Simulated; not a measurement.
# BH₅SiZn: one molecule under many settings

Aim: run BH₅SiZn under a spread of inputs, and see what each costs and gives.

Method: the settings change from run to run; program: unnamed code, Gaussian basis.

### Step 1. The geometry

The geometry comes from an earlier relaxation with PBE0-D4 in a triple-zeta def2 set; it is a stationary point, not always the lowest conformer.

8 atoms, charge 0, spin multiplicity 1.

Atoms are counted from 1 here; the program's logs count them from 0.

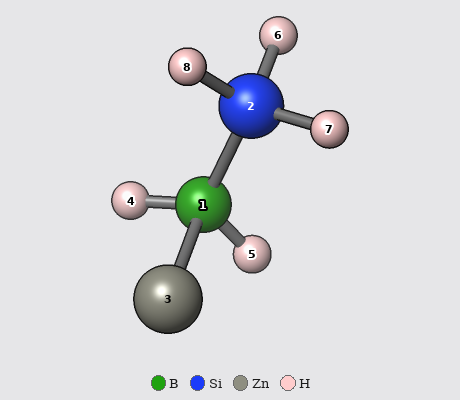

The structure; boron green, silicon blue, zinc grey, hydrogen pink; atoms are numbered from 1 in the order of the file.

### Step 2. B2PLYP/def2-mTZVPP

This run has atoms shaken by 0.15 Å, high accuracy.

Contents of in.yaml:

```yaml
crystal:
  periodic: [false, false, false]
  atoms:
    - {symbol: B, position_ang: [-0.858309, -0.035321, -0.820923]}
    - {symbol: Si, position_ang: [0.529101, 0.685647, 0.643182]}
    - {symbol: Zn, position_ang: [-0.230349, -2.484939, -0.718111]}
    - {symbol: H, position_ang: [-1.579382, -0.210161, -0.358057]}
    - {symbol: H, position_ang: [-0.670788, -0.160576, -1.732811]}
    - {symbol: H, position_ang: [0.342979, 1.992068, 0.868919]}
    - {symbol: H, position_ang: [1.946439, 0.643778, 0.450881]}
    - {symbol: H, position_ang: [0.661268, -0.131422, 1.940946]}
basis:
  gaussian: {orbitals: def2-mTZVPP}
hamiltonian: {xc: {name: B2PLYP}}
accuracy: high
output: {forces: true}
```

Started as:

```console
dft run in.yaml --threads 2 --pin off --events-out ev --progress --plain --max-ram 4352MiB
```

Standard output, shortened:

```text
Functional definition: B2PLYP
  name "B2PLYP"
  cite "Grimme, J. Chem. Phys. 124, 034108 (2006) doi:10.1063/1.2148954"
  cite "Becke, Phys. Rev. A 38, 3098 (1988) doi:10.1103/PhysRevA.38.3098"
  cite "Lee, Yang & Parr, Phys. Rev. B 37, 785 (1988) doi:10.1103/PhysRevB.37.785"
[...]
2206 factors; integrals over basis functions are off by at most 1.1e-8 eV
[...]
mean field -57031.90375735 eV, -2095.8838054699 hartree, gradient 4.6e-8 eV, S^2 0.000000; 0 other end points of the search recorded, 0 dependent functions left out
11 core orbitals not correlated, not the lowest: weight in the atoms' cores, before any rotation towards them, 1.000 or more for the frozen orbitals, at most 0.000 for the correlated occupied ones
reference -57031.90378375 eV, -2095.8838064401 hartree; 16, 16 occupied and 77, 77 virtual orbitals, 2206 factors
second order -22.90016652 eV of doubles, -0.00000000 eV of singles
[...]
Total energy: -57038.08682871 eV, -2096.1110291514 hartree
Atom 0 at    -0.858309    -0.035321    -0.820923 Å, force    13.930534     4.419645     3.592027 eV/Å
Atom 1 at     0.529101     0.685647     0.643182 Å, force     0.217162    -4.068472    -0.464119 eV/Å
Atom 2 at    -0.230349    -2.484939    -0.718111 Å, force     0.009944     0.176518     0.077064 eV/Å
Atom 3 at    -1.579382    -0.210161    -0.358057 Å, force   -15.567073    -3.451941     8.855653 eV/Å
Atom 4 at    -0.670788    -0.160576    -1.732811 Å, force     2.104129    -1.009144   -11.520361 eV/Å
Atom 5 at     0.342979     1.992068     0.868919 Å, force    -0.912408     3.460711     0.886466 eV/Å
Atom 6 at     1.946439     0.643778     0.450881 Å, force     1.118880    -0.042511    -0.909162 eV/Å
Atom 7 at     0.661268    -0.131422     1.940946 Å, force    -0.901169     0.515194    -0.517569 eV/Å
Dipole moment:    -0.174408    -0.445484    -0.226133 e Å
```

It took 12 s on 2 threads of Intel Xeon 6975P-C, shared host; peak memory 0.56 GiB.

Largest force 18.239 eV/Å, dipole 2.54 D.

### Step 3. wB97M-V/def2-TZVPP

Options: a grid of angular degree 11.

Contents of in.yaml:

```yaml
crystal:
  periodic: [false, false, false]
  atoms:
    - {symbol: B, position_ang: [-0.792316, -0.230375, -0.615580]}
    - {symbol: Si, position_ang: [0.607512, 0.579234, 0.579949]}
    - {symbol: Zn, position_ang: [-0.052370, -2.325942, -0.797288]}
    - {symbol: H, position_ang: [-1.851709, -0.567097, -0.153512]}
    - {symbol: H, position_ang: [-0.750603, -0.035162, -1.802744]}
    - {symbol: H, position_ang: [0.249990, 2.014149, 0.808146]}
    - {symbol: H, position_ang: [1.981808, 0.566800, -0.000052]}
    - {symbol: H, position_ang: [0.699788, -0.058605, 1.925281]}
basis:
  gaussian: {orbitals: def2-TZVPP, final_grid: {core_spheres: 5, valence_spheres: 4, degree: 11}}
hamiltonian: {xc: {name: wB97M-V}}
output: {forces: true}
```

Launched as before.

Standard output, shortened:

```text
Functional definition: wB97M-V
  name "wB97M-V"
  cite "Mardirossian & Head-Gordon, J. Chem. Phys. 144, 214110 (2016) doi:10.1063/1.4952647"
  cite "Becke, J. Chem. Phys. 107, 8554 (1997) doi:10.1063/1.475007"
  cite "Vydrov & Van Voorhis, J. Chem. Phys. 133, 244103 (2010) doi:10.1063/1.3521275"
  # Of w^i u^j: cxij and so on, Table III.
[...]
  gx(w, u) = 1 - cx + cx01*u + cx10*w
  gss(w, u) = css00 + css04*u^4 + css10*w + css20*w^2 + css43*w^4*u^3
  gos(w, u) = cos00 + cos10*w + (cos20 + cos21*u)*w^2 + (cos60 + cos61*u)*w^6
[...]
      + integral(e_c_pw_mod_opposite_spin*gos(b97_w_opposite, b97_u_opposite)) + vv10(b, c)
1291 factors; their error is unknown
271 factors; integrals over basis functions are off by at most 2.0e-5 eV
[...]
mean field -57050.51776624 eV, -2096.5678576793 hartree, gradient 3.0e-5 eV, S^2 0.000000; 0 other end points of the search recorded, 0 dependent functions left out
[...]
reference -57050.51782352 eV, -2096.5678597844 hartree; 27, 27 occupied and 180, 180 virtual orbitals, 1291 factors
Total energy: -57050.51782352 eV, -2096.5678597844 hartree
Atom 0 at    -0.792316    -0.230375    -0.615580 Å, force    -0.077980    -0.113013    -0.088669 eV/Å
Atom 1 at     0.607512     0.579234     0.579949 Å, force     0.044869     0.124325     0.069956 eV/Å
Atom 2 at    -0.052370    -2.325942    -0.797288 Å, force     0.020751     0.011179     0.017050 eV/Å
Atom 3 at    -1.851709    -0.567097    -0.153512 Å, force     0.141124     0.096069    -0.062363 eV/Å
Atom 4 at    -0.750603    -0.035162    -1.802744 Å, force    -0.021110     0.018081     0.179857 eV/Å
Atom 5 at     0.249990     2.014149     0.808146 Å, force     0.047119    -0.167302    -0.023267 eV/Å
Atom 6 at     1.981808     0.566800    -0.000052 Å, force    -0.138761    -0.014866     0.046320 eV/Å
Atom 7 at     0.699788    -0.058605     1.925281 Å, force    -0.016013     0.045528    -0.138883 eV/Å
Dipole moment:     0.040974    -0.632149    -0.176403 e Å
```

Run time: 5.5 s. Hardware: 2 threads of Intel Xeon 6975P-C, shared host; peak memory 0.63 GiB.

Largest force 0.182 eV/Å, dipole 3.16 D.

### Step 4. wB97X/def2-SVPD

Options: charge +1, multiplicity 2, restricted open-shell orbitals, coordinates scaled by 1.25, a point charge of 2.00 e beside it.

Contents of in.yaml:

```yaml
crystal:
  periodic: [false, false, false]
  atoms:
    - {symbol: B, position_ang: [-0.990396, -0.287969, -0.769475]}
    - {symbol: Si, position_ang: [0.759391, 0.724042, 0.724936]}
    - {symbol: Zn, position_ang: [-0.065463, -2.907427, -0.996610]}
    - {symbol: H, position_ang: [-2.314636, -0.708871, -0.191890]}
    - {symbol: H, position_ang: [-0.938253, -0.043953, -2.253430]}
    - {symbol: H, position_ang: [0.312488, 2.517686, 1.010182]}
    - {symbol: H, position_ang: [2.477259, 0.708500, -0.000065]}
    - {symbol: H, position_ang: [0.874735, -0.073256, 2.406601]}
basis:
  gaussian: {orbitals: def2-SVPD, point_charges: [{charge: 2.00, position_ang: [5.537, 0.375, -0.637]}]}
total_charge: 1
magnetization: {spin_polarized: false, initial_magnetization: 1}
hamiltonian: {xc: {name: wB97X}}
output: {forces: true}
```

Same command.

Standard output, shortened:

```text
Functional definition: wB97X
  name "wB97X"
  cite "Chai & Head-Gordon, J. Chem. Phys. 128, 084106 (2008) doi:10.1063/1.2834918"
  cite "Becke, J. Chem. Phys. 107, 8554 (1997) doi:10.1063/1.475007"
[...]
  # The coefficients of nought are those of the uniform gas.
[...]
      + exact_x_lr(omega)
[...]
      + integral(e_c_pw_opposite_spin*poly(b97_u_opposite, 1, cos1, cos2, cos3, cos4))
1143 factors; integrals over basis functions are off by at most 1.2e-3 eV
402 factors; integrals over basis functions are off by at most 2.6e-5 eV
[...]
mean field -57027.19475062 eV, -2095.7107526644 hartree, gradient 2.6e-5 eV, S^2 0.750000; 2 other end points of the search recorded, 0 dependent functions left out
[...]
reference -57027.19469728 eV, -2095.7107507040 hartree; 27, 26 occupied and 91, 92 virtual orbitals, 1143 factors
Total energy: -57027.19469728 eV, -2095.7107507040 hartree
Atom 0 at    -0.990396    -0.287969    -0.769475 Å, force    -1.585863     1.130857    -0.955634 eV/Å
Atom 1 at     0.759391     0.724042     0.724936 Å, force    -0.463579     0.587030     1.547812 eV/Å
Atom 2 at    -0.065463    -2.907427    -0.996610 Å, force    -0.478795     0.143143     0.044638 eV/Å
Atom 3 at    -2.314636    -0.708871    -0.191890 Å, force     3.421234     0.730103    -1.244495 eV/Å
Atom 4 at    -0.938253    -0.043953    -2.253430 Å, force     0.108325    -0.879324     3.566693 eV/Å
Atom 5 at     0.312488     2.517686     1.010182 Å, force     0.868496    -3.189974    -0.733775 eV/Å
Atom 6 at     2.477259     0.708500    -0.000065 Å, force    -1.368764    -0.184040     0.688290 eV/Å
Atom 7 at     0.874735    -0.073256     2.406601 Å, force    -0.019572     1.304426    -3.131787 eV/Å
Dipole moment:    -1.314900    -1.137145    -0.268723 e Å
```

Wall time 14 s (2 threads of Intel Xeon 6975P-C, shared host); peak memory 0.68 GiB.

Largest force 3.713 eV/Å.

### Step 5. B2PLYP/def2-SVPD

Options: high accuracy.

Contents of in.yaml:

```yaml
crystal:
  periodic: [false, false, false]
  atoms:
    - {symbol: B, position_ang: [-0.792316, -0.230375, -0.615580]}
    - {symbol: Si, position_ang: [0.607512, 0.579234, 0.579949]}
    - {symbol: Zn, position_ang: [-0.052370, -2.325942, -0.797288]}
    - {symbol: H, position_ang: [-1.851709, -0.567097, -0.153512]}
    - {symbol: H, position_ang: [-0.750603, -0.035162, -1.802744]}
    - {symbol: H, position_ang: [0.249990, 2.014149, 0.808146]}
    - {symbol: H, position_ang: [1.981808, 0.566800, -0.000052]}
    - {symbol: H, position_ang: [0.699788, -0.058605, 1.925281]}
basis:
  gaussian: {orbitals: def2-SVPD}
hamiltonian: {xc: {name: B2PLYP}}
accuracy: high
```

The command is unchanged.

Standard output, shortened:

```text
Functional definition: B2PLYP
  name "B2PLYP"
  cite "Grimme, J. Chem. Phys. 124, 034108 (2006) doi:10.1063/1.2148954"
  cite "Becke, Phys. Rev. A 38, 3098 (1988) doi:10.1103/PhysRevA.38.3098"
  cite "Lee, Yang & Parr, Phys. Rev. B 37, 785 (1988) doi:10.1103/PhysRevB.37.785"
[...]
2322 factors; integrals over basis functions are off by at most 4.4e-9 eV
[...]
mean field -57026.06734400 eV, -2095.6693212354 hartree, gradient 5.1e-8 eV, S^2 0.000000; 0 other end points of the search recorded, 0 dependent functions left out
11 core orbitals not correlated, not the lowest: weight in the atoms' cores, before any rotation towards them, 1.000 or more for the frozen orbitals, at most 0.000 for the correlated occupied ones
reference -57026.06737198 eV, -2095.6693222636 hartree; 16, 16 occupied and 91, 91 virtual orbitals, 2322 factors
second order -19.34751799 eV of doubles, -0.00000000 eV of singles
Total energy: -57031.29120184 eV, -2095.8612944701 hartree
```

Run time: 7.5 s. Hardware: 2 threads of Intel Xeon 6975P-C, shared host; peak memory 0.5 GiB.

### Step 6. RPBE/def2-TZVPP

Set apart from the defaults: charge -1, multiplicity 2.

Changes to in.yaml since step 5:

```diff
@@ -12,4 +12,5 @@
 basis:
-  gaussian: {orbitals: def2-SVPD}
-hamiltonian: {xc: {name: B2PLYP}}
-accuracy: high
+  gaussian: {orbitals: def2-TZVPP}
+total_charge: -1
+magnetization: {spin_polarized: true, initial_magnetization: 1}
+hamiltonian: {xc: {name: RPBE}}
```

Launched as before.

Standard output:

```text
Functional definition: RPBE
  name "RPBE"
  cite "Hammer, Hansen & Nørskov, Phys. Rev. B 59, 7413 (1999) doi:10.1103/PhysRevB.59.7413"
  cite "Perdew, Burke & Ernzerhof, Phys. Rev. Lett. 77, 3865 (1996) doi:10.1103/PhysRevLett.77.3865"
  parameter kappa = 0.804
  parameter beta = 0.06672455060314922
  exchange = rpbe_x(kappa = kappa, mu = beta*pi^2/3)
  correlation = pbe_c(beta = beta)
1251 factors; their error is unknown
mean field evaluation 1: about -57046.5568 eV, gradient 4.4e1 eV
mean field evaluation 2: about -57002.3849 eV, gradient 1.1e2 eV
mean field evaluation 4: about -57052.5300 eV, gradient 1.3e1 eV
mean field evaluation 8: about -57053.6314 eV, gradient 2.2e-1 eV
mean field evaluation 16: about -57053.6047 eV, gradient 5.2e-4 eV
mean field -57053.60473096 eV, -2096.6813015405 hartree, gradient 2.2e-5 eV, S^2 0.755990; 2 other end points of the search recorded, 0 dependent functions left out
reference -57053.60477715 eV, -2096.6813032378 hartree; 28, 27 occupied and 179, 180 virtual orbitals, 1251 factors
Total energy: -57053.60477715 eV, -2096.6813032378 hartree
```

It took 4.4 s on 2 threads of Intel Xeon 6975P-C, shared host; peak memory 0.35 GiB.

⟨S²⟩ 0.756.

### Step 7. rPW86-PBE/cc-pVDZ

This run has multiplicity 3, D4 dispersion.

Changes to in.yaml since step 6:

```diff
@@ -12,5 +12,5 @@
 basis:
-  gaussian: {orbitals: def2-TZVPP}
-total_charge: -1
-magnetization: {spin_polarized: true, initial_magnetization: 1}
-hamiltonian: {xc: {name: RPBE}}
+  gaussian: {orbitals: cc-pVDZ}
+magnetization: {spin_polarized: true, initial_magnetization: 2}
+hamiltonian: {xc: {name: rPW86-PBE}, dispersion: d4}
+output: {forces: true}
```

Same command.

Standard output, shortened:

```text
Functional definition: rPW86-PBE
  name "rPW86-PBE"
  cite "Murray, Lee & Langreth, J. Chem. Theory Comput. 5, 2754 (2009) doi:10.1021/ct900365q"
  cite "Perdew, Burke & Ernzerhof, Phys. Rev. Lett. 77, 3865 (1996) doi:10.1103/PhysRevLett.77.3865"
  parent pbe
[...]
1174 factors; their error is unknown
[...]
mean field -57084.29141169 eV, -2097.8090162572 hartree, gradient 3.6e-5 eV, S^2 2.004764; 5 other end points of the search recorded, 0 dependent functions left out
[...]
reference -57084.29153051 eV, -2097.8090206238 hartree; 28, 26 occupied and 72, 74 virtual orbitals, 1174 factors
Total energy: -57084.50084744 eV, -2097.8167128789 hartree
Atom 0 at    -0.792316    -0.230375    -0.615580 Å, force    -0.207700    -0.038614    -0.152230 eV/Å
Atom 1 at     0.607512     0.579234     0.579949 Å, force     0.312429    -0.658123    -0.005381 eV/Å
Atom 2 at    -0.052370    -2.325942    -0.797288 Å, force     0.169183     0.197220     0.176845 eV/Å
Atom 3 at    -1.851709    -0.567097    -0.153512 Å, force    -0.403541    -0.058989     0.159151 eV/Å
Atom 4 at    -0.750603    -0.035162    -1.802744 Å, force    -0.018359     0.127454    -0.418249 eV/Å
Atom 5 at     0.249990     2.014149     0.808146 Å, force    -0.221740     0.457940     0.001857 eV/Å
Atom 6 at     1.981808     0.566800    -0.000052 Å, force     0.327118     0.055709    -0.095406 eV/Å
Atom 7 at     0.699788    -0.058605     1.925281 Å, force     0.042610    -0.082596     0.333412 eV/Å
Dipole moment:     0.071813    -0.333936    -0.059690 e Å
```

Run time: 7.5 s. Hardware: 2 threads of Intel Xeon 6975P-C, shared host; peak memory 0.35 GiB.

Largest force 0.729 eV/Å, dipole 1.67 D, ⟨S²⟩ 2.005.

### Step 8. PBE/def2-SVP

Changes to in.yaml since step 7:

```diff
@@ -12,5 +12,4 @@
 basis:
-  gaussian: {orbitals: cc-pVDZ}
-magnetization: {spin_polarized: true, initial_magnetization: 2}
-hamiltonian: {xc: {name: rPW86-PBE}, dispersion: d4}
+  gaussian: {orbitals: def2-SVP}
+hamiltonian: {xc: {name: PBE}}
 output: {forces: true}
```

Launched as before.

Standard output, shortened:

```text
Functional definition: PBE
  name "PBE"
  cite "Perdew, Burke & Ernzerhof, Phys. Rev. Lett. 77, 3865 (1996) doi:10.1103/PhysRevLett.77.3865"
  parent pbe
[...]
998 factors; their error is unknown
[...]
mean field -57031.06930444 eV, -2095.8531398909 hartree, gradient 4.3e-5 eV, S^2 0.000000; 0 other end points of the search recorded, 0 dependent functions left out
[...]
reference -57031.06934833 eV, -2095.8531415038 hartree; 27, 27 occupied and 61, 61 virtual orbitals, 998 factors
Total energy: -57031.06934833 eV, -2095.8531415038 hartree
Atom 0 at    -0.792316    -0.230375    -0.615580 Å, force     0.429791    -0.489528     0.128875 eV/Å
Atom 1 at     0.607512     0.579234     0.579949 Å, force    -0.187130    -0.197791    -0.188901 eV/Å
Atom 2 at    -0.052370    -2.325942    -0.797288 Å, force    -0.116298     0.447723     0.066442 eV/Å
Atom 3 at    -1.851709    -0.567097    -0.153512 Å, force    -0.418118    -0.089583     0.195500 eV/Å
Atom 4 at    -0.750603    -0.035162    -1.802744 Å, force     0.015225     0.120167    -0.454197 eV/Å
Atom 5 at     0.249990     2.014149     0.808146 Å, force    -0.065949     0.317214     0.058952 eV/Å
Atom 6 at     1.981808     0.566800    -0.000052 Å, force     0.305875     0.011349    -0.105355 eV/Å
Atom 7 at     0.699788    -0.058605     1.925281 Å, force     0.036603    -0.119552     0.298685 eV/Å
Dipole moment:     0.054124    -0.669725    -0.179681 e Å
```

Wall time 0.75 s (2 threads of Intel Xeon 6975P-C, shared host).

Largest force 0.664 eV/Å, dipole 3.34 D.

### Step 9. LC-wPBE/pcseg-2

Options: atoms shaken by 0.08 Å, a grid of angular degree 11, high accuracy.

Contents of in.yaml:

```yaml
crystal:
  periodic: [false, false, false]
  atoms:
    - {symbol: B, position_ang: [-0.805986, -0.296511, -0.542329]}
    - {symbol: Si, position_ang: [0.606857, 0.534373, 0.586990]}
    - {symbol: Zn, position_ang: [-0.075941, -2.357051, -0.761864]}
    - {symbol: H, position_ang: [-1.818891, -0.578716, -0.205043]}
    - {symbol: H, position_ang: [-0.666800, 0.005011, -1.850977]}
    - {symbol: H, position_ang: [0.286987, 2.039735, 0.955667]}
    - {symbol: H, position_ang: [1.989620, 0.667653, -0.030815]}
    - {symbol: H, position_ang: [0.746940, -0.056231, 1.996181]}
basis:
  gaussian: {orbitals: pcseg-2, final_grid: {core_spheres: 5, valence_spheres: 4, degree: 11}}
hamiltonian: {xc: {name: LC-wPBE}}
accuracy: high
```

The command is unchanged.

Standard output, shortened:

```text
Functional definition: LC-wPBE
  name "LC-wPBE"
  cite "Vydrov & Scuseria, J. Chem. Phys. 125, 234109 (2006) doi:10.1063/1.2409292"
  cite "Heyd & Scuseria, J. Chem. Phys. 120, 7274 (2004) doi:10.1063/1.1668634"
  cite "Ernzerhof & Perdew, J. Chem. Phys. 109, 3313 (1998) doi:10.1063/1.476928"
  cite "Perdew, Burke & Ernzerhof, Phys. Rev. Lett. 77, 3865 (1996) doi:10.1103/PhysRevLett.77.3865"
  parent pbe
[...]
3383 factors; integrals over basis functions are off by at most 2.1e-8 eV
655 factors; integrals over basis functions are off by at most 6.4e-9 eV
[...]
mean field -57045.82739477 eV, -2096.3954897074 hartree, gradient 4.0e-8 eV, S^2 0.000000; 0 other end points of the search recorded, 0 dependent functions left out
reference -57045.82739477 eV, -2096.3954897074 hartree; 27, 27 occupied and 163, 163 virtual orbitals, 3383 factors
Total energy: -57045.82739477 eV, -2096.3954897074 hartree
```

Run time: 6 s. Hardware: 2 threads of Intel Xeon 6975P-C, shared host; peak memory 0.94 GiB.

### Step 10. All runs side by side

```tsv
level	charge	multiplicity	geometry	functions	energy (eV)	time
B2PLYP/def2-mTZVPP	0	1	shaken	104	-57038.087	12 s
wB97M-V/def2-TZVPP	0	1	relaxed	207	-57050.518	5.5 s
wB97X/def2-SVPD	1	2	scaled, point charge	118	-57027.195	14 s
B2PLYP/def2-SVPD	0	1	relaxed	118	-57031.291	7.5 s
RPBE/def2-TZVPP	-1	2	relaxed	207	-57053.605	4.4 s
rPW86-PBE/cc-pVDZ	0	3	relaxed	100	-57084.501	7.5 s
PBE/def2-SVP	0	1	relaxed	88	-57031.069	0.75 s
LC-wPBE/pcseg-2	0	1	shaken	190	-57045.827	6 s
```

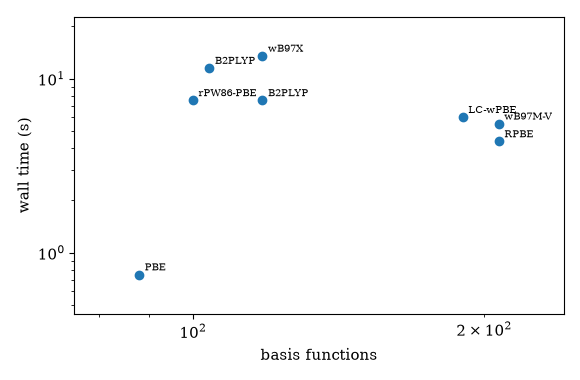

Wall time against the number of basis functions (shared host).

### Step 11. What came out

```
                                         quantity                  value
                                             runs                      8
                                         quickest   PBE/def2-SVP, 0.75 s
                                          slowest  wB97X/def2-SVPD, 14 s
spread of total energies, same state and geometry                19.4 eV
                  dipole, same state and geometry         3.16 to 3.34 D
```

What this shows: Run time spans a factor of 18, from PBE/def2-SVP to wB97X/def2-SVPD. The jobs differ in tasks and options as well as level. Total energies at one charge and spin differ by 19 eV between levels, so only differences within one level mean anything. At the PBE0-D4/def2-TZVP geometry and in the same state, runs without warnings or point charges leave forces up to 0.66 eV/Å (PBE/def2-SVP), against 18.2 eV/Å where the atoms were moved.
